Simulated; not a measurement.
## K2CuF4: paramagnetic NMR shifts

How far does Cu shift the 19F and 39K resonances of K2CuF4 at 320 K?

Method: DFT, PBEsol+U, plane-wave PAW, default files (PAW set soft_2), collinear spin, scalar-relativistic.

### 1. Starting point

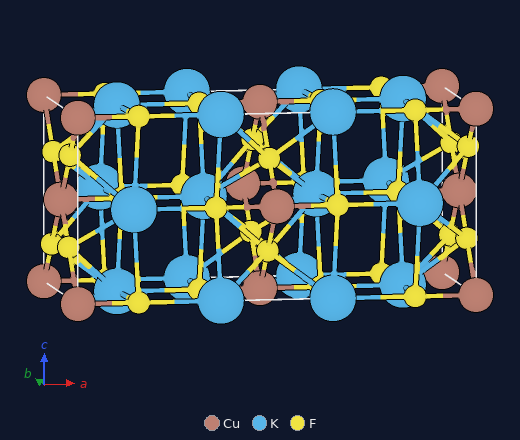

The starting structure, seen slightly off an axis (copper pink, potassium blue, fluorine yellow). This picture shows the conventional cell, with its axes. Some periodic images of atoms are drawn too.

The cell is an entry of the Crystallography Open Database; it need not be the form that is stable at ambient conditions. The atoms were relaxed beforehand at this level of theory at fixed cell, with all moments parallel.

### 2. Saturated spin state

The hyperfine field is read from the state with all Cu moments parallel, which stands for the saturated paramagnet. A Hubbard U holds the open shell closer to the ion than the plain functional does, which changes how much spin reaches the ligands.

File input.yaml:

```yaml
crystal:
  lattice:
    - [6.367, -2.95215, 0.0]
    - [6.367, 2.95215, 0.0]
    - [0.0, 0.0, 5.9043]
  atoms:
    - { symbol: Cu, position: [0.5, 0.5, 0.5], spin: 1.0 }
    - { symbol: Cu, position: [0.0, 0.0, 0.0], spin: 1.0 }
    - { symbol: K, position: [0.1406710526, 0.1406710526, 0.5] }
    - { symbol: K, position: [0.3593289474, 0.3593289474, 0.0] }
    - { symbol: K, position: [0.8593289474, 0.8593289474, 0.5] }
    - { symbol: K, position: [0.6406710526, 0.6406710526, 0.0] }
    - { symbol: F, position: [0.3472024511, 0.3472024511, 0.5] }
    - { symbol: F, position: [0.1527975489, 0.1527975489, 0.0] }
    - { symbol: F, position: [0.6527975489, 0.6527975489, 0.5] }
    - { symbol: F, position: [0.8472024511, 0.8472024511, 0.0] }
    - { symbol: F, position: [0.7288904333, 0.2711095667, 0.2711099216] }
    - { symbol: F, position: [0.2711095667, 0.7288904333, 0.7288900784] }
    - { symbol: F, position: [0.2288904333, 0.7711095667, 0.2288900784] }
    - { symbol: F, position: [0.7711095667, 0.2288904333, 0.7711099216] }
magnetization:
  spin_polarized: true
kpoints:
  mp_grid: { grid: [5, 5, 4] }
scf:
  lower_state_search: "off"
  occupations: { method: fermi_dirac, width: 0.02 }
hamiltonian:
  xc: pbesol
  hubbard: [{ species: Cu, l: d, u_eff: 6 }]
output:
  efg:
    contact_densities: true
    quadrupole_moments_barn: { Cu: -0.22, K: 0.0603 }
  forces: false
  write_density: true
  write_potential: true
  elf: true
  volumetric_format: npy
```

Launch:

```console
> dft run input.yaml --threads 4 --pin off --max-ram 8192MiB --backend cpu --events-out ev --progress --plain --runs-dir out
```

Numbers of over 12 decimals in the logs are rounded to 6 here.

What it wrote:

```text
[a pick of lines, long numbers rounded; other set-up, energy and force rows are left out]
Functional definition: PBEsol
Crystal: 14 atoms, lattice volume = 221.958 Å³
Basis set: ecut = 420 eV, 4331 PW (Γ)
Symmetry: 8 space group operations
Magnetic group: BNS 64.469 (UNI 567), of the structure as read, at distance tolerance 6.1e-5 Å
k-points: 27 of 100
Functional: x = pbesol(κ = 0.804, μ = 0.123457), c = pbesol(β = 0.046)
SCF iter   1: F=—  HF=-25673.746796 eV  |F-HF|=—  |Δ(HF+E_count)|=         —  Δρ=1.44e-1 (↑8.96e-2 ↓1.44e-1)  dr2=8.82e1  dr2_m=3.83e0  M=0.966 μB ∫|m|=0.976 μB  β_m=0.30  ethr=3.10e-3  ⟨swp⟩=7.9  Hψ=18180  notcnv=0  defer=83
preconditioner: auto → Kerker (q_TF=auto, 2.496 Å⁻¹)  [metal: Δε(μ)=0.006 eV  Ē_g=14.381 eV  σ=0.020 eV  W_gap=0.08  n_scr=62 (ndim 8)  ℏωp=25.7 eV  f_vac=0.088  D(μ)=13.50/eV (n_scr^D=130)]
SCF iter   2: F=—  HF=-25655.049433 eV  |F-HF|=—  |Δ(HF+E_count)|=    1.87e1  Δρ=4.74e-2 (↑2.53e-2 ↓4.74e-2)  dr2=1.23e1  dr2_m=6.15e-1  M=1.902 μB ∫|m|=1.927 μB  β_m=0.30  ethr=3.10e-3  ⟨swp⟩=4.0  Hψ=10291  notcnv=0  defer=490
SCF iter   3: F=—  HF=-25652.580433 eV  |F-HF|=—  |Δ(HF+E_count)|=    2.47e0  Δρ=2.15e-2 (↑1.68e-2 ↓2.15e-2)  dr2=3.43e0  dr2_m=1.63e-1  M=2.000 μB ∫|m|=2.052 μB  β_m=1.00  ethr=3.10e-3  ⟨swp⟩=3.1  Hψ=7612  notcnv=0  defer=468
SCF iter   4: F=—  HF=-25652.439257 eV  |F-HF|=—  |Δ(HF+E_count)|=   1.41e-1  Δρ=8.98e-3 (↑8.98e-3 ↓7.94e-3)  dr2=5.94e-1  dr2_m=2.20e-2  M=2.000 μB ∫|m|=2.116 μB  β_m=1.00  ethr=2.64e-3  ⟨swp⟩=3.5  Hψ=9174  notcnv=0  defer=449
SCF iter   5: F=—  HF=-25652.604940 eV  |F-HF|=—  |Δ(HF+E_count)|=   1.66e-1  Δρ=1.91e-2 (↑8.02e-3 ↓1.91e-2)  dr2=1.39e0  dr2_m=8.27e-2  M=2.000 μB ∫|m|=2.148 μB  β_m=1.00  ethr=4.57e-4  ⟨swp⟩=2.8  Hψ=7979  notcnv=0  defer=449
SCF iter   6: F=—  HF=-25652.851295 eV  |F-HF|=—  |Δ(HF+E_count)|=   2.46e-1  Δρ=1.27e-2 (↑9.69e-3 ↓1.27e-2)  dr2=1.12e0  dr2_m=6.49e-3  M=2.000 μB ∫|m|=2.141 μB  β_m=1.00  ethr=4.57e-4  ⟨swp⟩=2.2  Hψ=5904  notcnv=0  defer=458
SCF iter   7: F=—  HF=-25652.850131 eV  |F-HF|=—  |Δ(HF+E_count)|=   1.16e-3  Δρ=1.45e-2 (↑6.65e-3 ↓1.45e-2)  dr2=5.20e-1  dr2_m=4.02e-2  M=2.000 μB ∫|m|=2.118 μB  β_m=0.30  ethr=4.57e-4  ⟨swp⟩=4.0  Hψ=8104  notcnv=0  defer=458
SCF iter   8: F=—  HF=-25652.847322 eV  |F-HF|=—  |Δ(HF+E_count)|=   2.81e-3  Δρ=3.26e-3 (↑2.50e-3 ↓3.26e-3)  dr2=4.60e-2  dr2_m=6.31e-4  M=2.000 μB ∫|m|=2.129 μB  β_m=1.00  ethr=4.00e-4  ⟨swp⟩=2.6  Hψ=7117  notcnv=0  defer=464
SCF iter   9: F=—  HF=-25652.940605 eV  |F-HF|=—  |Δ(HF+E_count)|=   9.33e-2  Δρ=2.69e-3 (↑1.61e-3 ↓2.69e-3)  dr2=3.02e-2  dr2_m=2.03e-3  M=2.000 μB ∫|m|=2.132 μB  β_m=1.00  ethr=3.54e-5  ⟨swp⟩=4.2  Hψ=8295  notcnv=0  defer=464
SCF iter  10: F=—  HF=-25652.974707 eV  |F-HF|=—  |Δ(HF+E_count)|=   3.41e-2  Δρ=3.14e-3 (↑1.72e-3 ↓3.14e-3)  dr2=3.63e-2  dr2_m=1.12e-3  M=2.000 μB ∫|m|=2.131 μB  β_m=1.00  ethr=2.33e-5  ⟨swp⟩=2.6  Hψ=6506  notcnv=0  defer=464
[...]
SCF iter  14: F=—  HF=-25653.039987 eV  |F-HF|=—  |Δ(HF+E_count)|=   1.48e-2  Δρ=1.13e-3 (↑2.87e-4 ↓1.13e-3)  dr2=6.14e-3  dr2_m=5.21e-4  M=2.000 μB ∫|m|=2.121 μB  β_m=0.67  ethr=8.23e-6  ⟨swp⟩=2.1  Hψ=6029  notcnv=0  defer=463
SCF iter  15: F=—  HF=-25653.038762 eV  |F-HF|=—  |Δ(HF+E_count)|=   1.23e-3  Δρ=7.65e-4 (↑5.68e-4 ↓7.65e-4)  dr2=2.52e-3  dr2_m=3.53e-5  M=2.000 μB ∫|m|=2.117 μB  β_m=0.61  ethr=4.72e-6  ⟨swp⟩=2.3  Hψ=7795  notcnv=0  defer=463
SCF iter  16: F=—  HF=-25653.038816 eV  |F-HF|=—  |Δ(HF+E_count)|=   5.42e-5  Δρ=2.72e-4 (↑2.28e-4 ↓2.72e-4)  dr2=1.05e-3  dr2_m=4.42e-6  M=2.000 μB ∫|m|=2.118 μB  β_m=0.81  ethr=1.94e-6  ⟨swp⟩=2.0  Hψ=8192  notcnv=0  defer=463
SCF iter  17: F=—  HF=-25653.038831 eV  |F-HF|=—  |Δ(HF+E_count)|=   1.47e-5  Δρ=1.31e-4 (↑1.31e-4 ↓1.31e-4)  dr2=3.55e-4  dr2_m=2.07e-6  M=2.000 μB ∫|m|=2.118 μB  β_m=0.78  ethr=8.10e-7  ⟨swp⟩=2.0  Hψ=5550  notcnv=0  defer=463
SCF iter  18: F=—  HF=-25653.038802 eV  |F-HF|=—  |Δ(HF+E_count)|=   2.91e-5  Δρ=7.84e-5 (↑6.10e-5 ↓7.84e-5)  dr2=8.75e-5  dr2_m=5.53e-7  M=2.000 μB ∫|m|=2.118 μB  β_m=0.87  ethr=2.73e-7  ⟨swp⟩=2.0  Hψ=5636  notcnv=0  defer=463
SCF iter  19: F=—  HF=-25653.038774 eV  |F-HF|=—  |Δ(HF+E_count)|=   2.77e-5  Δρ=3.07e-5 (↑2.55e-5 ↓3.07e-5)  dr2=9.76e-6  dr2_m=2.73e-7  M=2.000 μB ∫|m|=2.118 μB  β_m=0.94  ethr=6.73e-8  ⟨swp⟩=2.0  Hψ=6487  notcnv=0  defer=463
SCF iter  20: F=—  HF=-25653.038779 eV  |F-HF|=—  |Δ(HF+E_count)|=   5.37e-6  Δρ=2.18e-5 (↑1.75e-5 ↓2.18e-5)  dr2=2.74e-6  dr2_m=5.46e-8  M=2.000 μB ∫|m|=2.118 μB  β_m=0.94  ethr=7.50e-9  ⟨swp⟩=2.1  Hψ=6373  notcnv=0  defer=463
SCF iter  21: F=—  HF=-25653.038779 eV  |F-HF|=—  |Δ(HF+E_count)|=   2.13e-7  Δρ=1.27e-5 (↑1.04e-5 ↓1.27e-5)  dr2=9.23e-7  dr2_m=1.95e-8  M=2.000 μB ∫|m|=2.118 μB  β_m=0.97  ethr=2.11e-9  ⟨swp⟩=2.0  Hψ=6719  notcnv=0  defer=463
SCF iter  22: F=—  HF=-25653.038780 eV  |F-HF|=—  |Δ(HF+E_count)|=   1.06e-7  Δρ=1.26e-5 (↑3.30e-6 ↓1.26e-5)  dr2=3.35e-7  dr2_m=5.40e-8  M=2.000 μB ∫|m|=2.118 μB  β_m=0.99  ethr=7.10e-10  ⟨swp⟩=2.0  Hψ=6719  notcnv=0  defer=463
SCF iter  23: F=-25653.038780 eV  HF=-25653.038780 eV  |F-HF|=4.57e-9  |Δ(HF+E_count)|=   7.60e-8  Δρ=2.98e-6 (↑1.20e-6 ↓2.98e-6)  dr2=3.08e-8  dr2_m=4.18e-9  M=2.000 μB ∫|m|=2.118 μB  ethr=7.69e-11  ⟨swp⟩=12.4  Hψ=20594  notcnv=0
SCF 1 converged in 23 iterations: F = -25653.038780 eV  dr2 = 3.08e-8
SCF converged after 23 iterations
Magnetization: 2.0000 μB (66.0000 up, 64.0000 down)
Absolute magnetization: 2.0856 μB (∫|ρ↑−ρ↓|, with the PAW one-centre terms)
Per-site moments (μB) at R_I (Å): [(0.758721, 0.788378), (0.758721, 0.788378), (0.0005354, 1.084863), (0.0005354, 1.084863), (0.0005354, 1.084863), (0.0005354, 1.084863), (0.056727, 0.802611), (0.056727, 0.802611), (0.056727, 0.802611), (0.056727, 0.802611), (0.051599, 0.788378), (0.051599, 0.788378), (0.051599, 0.788378), (0.051599, 0.788378)]
Free energy (F): -25653.038780 eV
Fermi energy:    4.455080 eV
--- PAW observables at the nuclei: V_zz in 10²¹ V/m², potentials from the cell's mean, atoms counted from 1 ---
  atom   1  Cu V_zz =   -21.918223   η = 0.0330   by run symmetry: allowed   C_q = +116.5957 MHz
            electrostatic potential = -3749.869343 V   contact ρ = 147238.373627 e/Å³   contact ρ_s (e/Å³): all electrons -1.529260, valence +1.019723
  atom   2  Cu V_zz =   -21.918223   η = 0.0330   by run symmetry: allowed   C_q = +116.5957 MHz
            electrostatic potential = -3749.869343 V   contact ρ = 147238.373627 e/Å³   contact ρ_s (e/Å³): all electrons -1.529260, valence +1.019723
  atom   3  K  V_zz =    -0.605010   η = 0.0093   by run symmetry: allowed   C_q = -0.8821 MHz
            electrostatic potential = -2064.697723 V   contact ρ = 34664.934610 e/Å³   contact ρ_s (e/Å³): all electrons +0.014503, valence +0.014791
  atom   4  K  V_zz =    -0.605010   η = 0.0093   by run symmetry: allowed   C_q = -0.8821 MHz
            electrostatic potential = -2064.697723 V   contact ρ = 34664.934610 e/Å³   contact ρ_s (e/Å³): all electrons +0.014503, valence +0.014791
  atom   5  K  V_zz =    -0.605010   η = 0.0093   by run symmetry: allowed   C_q = -0.8821 MHz
            electrostatic potential = -2064.697723 V   contact ρ = 34664.934610 e/Å³   contact ρ_s (e/Å³): all electrons +0.014503, valence +0.014791
  atom   6  K  V_zz =    -0.605010   η = 0.0093   by run symmetry: allowed   C_q = -0.8821 MHz
            electrostatic potential = -2064.697723 V   contact ρ = 34664.934610 e/Å³   contact ρ_s (e/Å³): all electrons +0.014503, valence +0.014791
  atom   7  F  V_zz =    +8.243643   η = 0.0942   by run symmetry: allowed
            electrostatic potential = -736.088551 V   contact ρ = 3109.461253 e/Å³   contact ρ_s (e/Å³): all electrons +0.277063, valence +0.402756
  atom   8  F  V_zz =    +8.243643   η = 0.0942   by run symmetry: allowed
            electrostatic potential = -736.088551 V   contact ρ = 3109.461253 e/Å³   contact ρ_s (e/Å³): all electrons +0.277063, valence +0.402756
  atom   9  F  V_zz =    +8.243643   η = 0.0942   by run symmetry: allowed
            electrostatic potential = -736.088551 V   contact ρ = 3109.461253 e/Å³   contact ρ_s (e/Å³): all electrons +0.277063, valence +0.402756
  atom  10  F  V_zz =    +8.243643   η = 0.0942   by run symmetry: allowed
            electrostatic potential = -736.088551 V   contact ρ = 3109.461253 e/Å³   contact ρ_s (e/Å³): all electrons +0.277063, valence +0.402756
  atom  11  F  V_zz =   +10.060441   η = 0.1436   by run symmetry: allowed
            electrostatic potential = -735.784232 V   contact ρ = 3109.563891 e/Å³   contact ρ_s (e/Å³): all electrons +0.258500, valence +0.374660
  atom  12  F  V_zz =   +10.060441   η = 0.1436   by run symmetry: allowed
            electrostatic potential = -735.784232 V   contact ρ = 3109.563891 e/Å³   contact ρ_s (e/Å³): all electrons +0.258500, valence +0.374660
  atom  13  F  V_zz =   +10.060441   η = 0.1436   by run symmetry: allowed
            electrostatic potential = -735.784232 V   contact ρ = 3109.563891 e/Å³   contact ρ_s (e/Å³): all electrons +0.258500, valence +0.374660
  atom  14  F  V_zz =   +10.060441   η = 0.1436   by run symmetry: allowed
            electrostatic potential = -735.784232 V   contact ρ = 3109.563891 e/Å³   contact ρ_s (e/Å³): all electrons +0.258500, valence +0.374660
--- Band table (eV; the first three rows and the last of 54) ---
  k-point 0 ↑: bands = ["-108.1110", "-108.1109", "-66.1652", "-66.1652", "-66.0924", "-66.0924", "-64.5608", "-64.5608", "-23.7587", "-23.7209", "-23.7004", "-23.6963", "-17.9125", "-17.6065", "-17.5899", "-17.5898", "-17.2158", "-17.1848", "-17.1105", "-17.1090", "-7.4976", "-7.4629", "-7.4355", "-7.3897", "-7.3580", "-7.2917", "-7.2859", "-7.2859", "-7.2711", "-7.2658", "-7.1970", "-7.1665", "-3.2081", "-3.1613",  [...]
  k-point 1 ↑: bands = ["-108.1110", "-108.1109", "-66.1652", "-66.1652", "-66.0924", "-66.0924", "-64.5608", "-64.5608", "-23.7524", "-23.7255", "-23.7000", "-23.6972", "-17.8782", "-17.6797", "-17.5851", "-17.5688", "-17.2087", "-17.1883", "-17.1128", "-17.1118", "-7.5054", "-7.4543", "-7.4369", "-7.3359", "-7.3290", "-7.3112", "-7.2842", "-7.2774", "-7.2722", "-7.2578", "-7.1881", "-7.1663", "-3.1473", "-3.1201",  [...]
  k-point 2 ↑: bands = ["-108.1109", "-108.1109", "-66.1652", "-66.1652", "-66.0924", "-66.0924", "-64.5608", "-64.5608", "-23.7381", "-23.7381", "-23.6989", "-23.6989", "-17.7884", "-17.7884", "-17.5736", "-17.5736", "-17.1969", "-17.1969", "-17.1148", "-17.1148", "-7.4880", "-7.4880", "-7.3744", "-7.3744", "-7.2852", "-7.2852", "-7.2784", "-7.2784", "-7.2676", "-7.2676", "-7.1710", "-7.1710", "-3.0801", "-3.0801",  [...]
  k-point 26 ↓: bands = ["-107.0958", "-107.0958", "-64.8737", "-64.8737", "-64.8336", "-64.8336", "-64.1661", "-64.1661", "-23.7247", "-23.7247", "-23.7104", "-23.7104", "-17.6766", "-17.6766", "-17.4670", "-17.4670", "-17.0103", "-17.0103", "-16.9846", "-16.9846", "-7.4017", "-7.4017", "-7.3385", "-7.3385", "-7.3225", "-7.3225", "-7.2750", "-7.2750", "-7.2524", "-7.2524", "-7.2432", "-7.2432", "-1.6224", "-1.6224", [...]
Occupation matrices written to <dir>
```

Run time: 29 s. Hardware: 4 threads of Arm Neoverse V2, shared host; peak memory 1.2 GiB.

The cell holds 2.00 μB on 2 Cu, so S = 0.50. The contact field is B = (2μ₀/3) μB ρ_s, 7.769 T for 1 e/Å³, and A_iso = γB/(2πS) sums over all ions. The valence part leaves out the polarisation of the shells that the files keep in the core (H has none; for Li and Na most or all inner electrons count as valence):

| site | atom | atoms in cell | links to Cu | field (T) | valence part (T) | A_iso (MHz) |
| --- | --- | --- | --- | --- | --- | --- |
| F(1) | 7 | 4 | bonded to 1 Cu at 1.95 Å | 2.15 | 3.13 | 173 |
| F(2) | 11 | 4 | bonded to 2 Cu at 1.91 to 2.26 Å | 2.01 | 2.91 | 161 |
| K | 3 | 4 | 5 Cu through links of 86 to 94° (12) and 180° (1) | 0.113 | 0.115 | 0.448 |

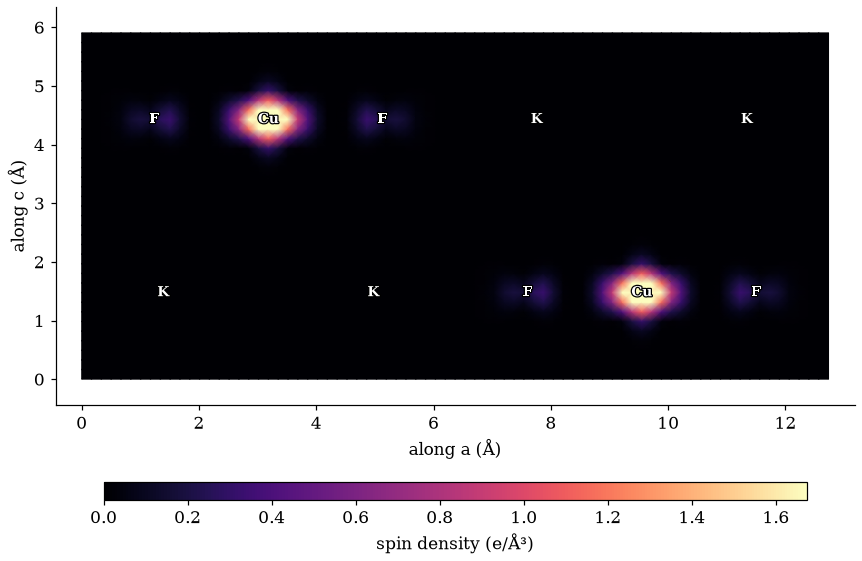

Spin density in the ac plane of the conventional cell at fractional y = 0.000, with atoms of Cu and K and F within 0.2 Å of it. The map starts off the cell's origin, so that atoms lie inside it.

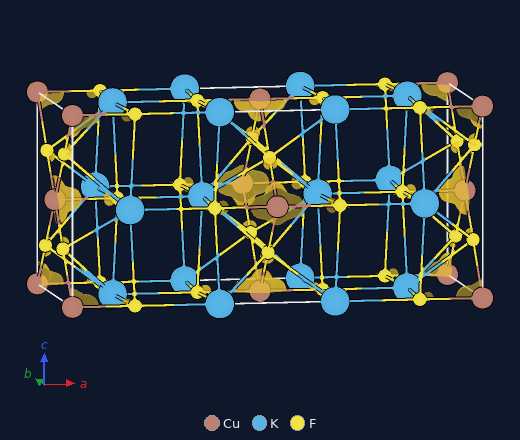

Surface of spin density = 0.17 e/Å³, which holds about 70 % of the integral of its size.

(Part 1 of 2 ends here.)

[Logs are printed without paths, hosts, clocks, repeated set-up lines and the standing remarks that a program may print on its own settings, such as how far it seeks lower states.]

[Hosts, paths, dates, database ids (printed as entryN), source tags and the programs' standing remarks are cut or masked in the printed files.]
